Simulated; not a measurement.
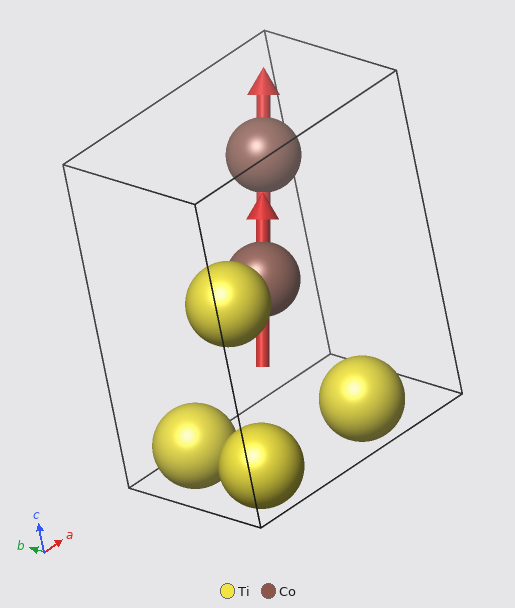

Figure: spheres-only view slightly off an axis. The parallelepiped is the simulation cell. Arrows are the site magnetic moments above 0.25 μB; longer means larger, and red and blue are up and down (without spin-orbit coupling the axis itself is arbitrary).

This is the state reached for Ti₂Co. All computed values are from the program, DFT PBEsol, scalar-relativistic, plane waves, PAW. Settings: cutoff 420 eV, 10×10×10 k-points, Gaussian smearing of 0.1 eV, collinear spins.

Q: Name the magnetic order and give the moments.

A: Ferromagnetic (within this cell). Site moments: 2 Co +0.9 μB. The net spin moment of the whole cell is 1.7 μB.

Its origin is a structure as deposited in the Crystallography Open Database. The cell was then strained or its atoms displaced on purpose. It was run through an electronic-structure code as a DFT input.

Time and hardware: the PBEsol single point behind this (6 atoms in its input) took 52 s (wall time) on one thread of Intel Xeon at 2.7 GHz, with a peak memory of 0.63 GiB. The host was shared, and the program was a development build.
